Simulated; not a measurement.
# Phonon dispersion of InPd

InPd in the cubic space group Pm3̄m; a = 3.247 Å. Frequencies computed with PBEsol from force constants that density-functional perturbation theory gave on 4 × 4 × 4 wavevectors, at the computed lattice constants. The density of states beside it is slightly smoothed.

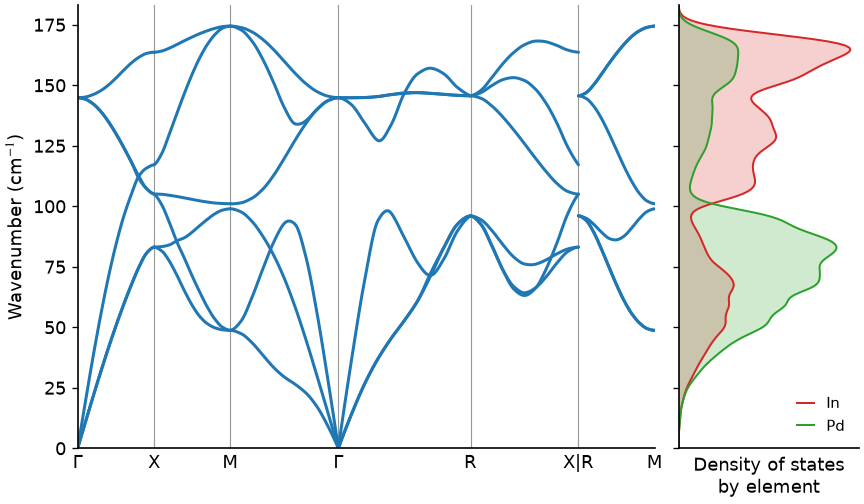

The highest frequency on these lines is 174 cm⁻¹, at M. Half of the modes lie below 102 cm⁻¹. The slopes of the acoustic branches next to Γ give speeds of sound towards X of 2.1 km/s for the two transverse waves and 3.7 km/s for the longitudinal one. Along Γ–X, for example, the two lowest branches coincide: they are the transverse acoustic pair, which reaches 83.1 cm⁻¹ at X. At 300 K the thermal energy kT corresponds to 209 cm⁻¹; the harmonic heat capacity then reaches 98 % of the classical 3R per mole of atoms. The zero-point energy comes to 19.7 meV per atom.

The run (DFPT phonons, PBEsol, InPd, 2 atoms, k-mesh 16×16×16, cutoff 420 eV, q-mesh 4×4×4) took 8.6 min on 4 threads of Arm Neoverse V2, shared host.
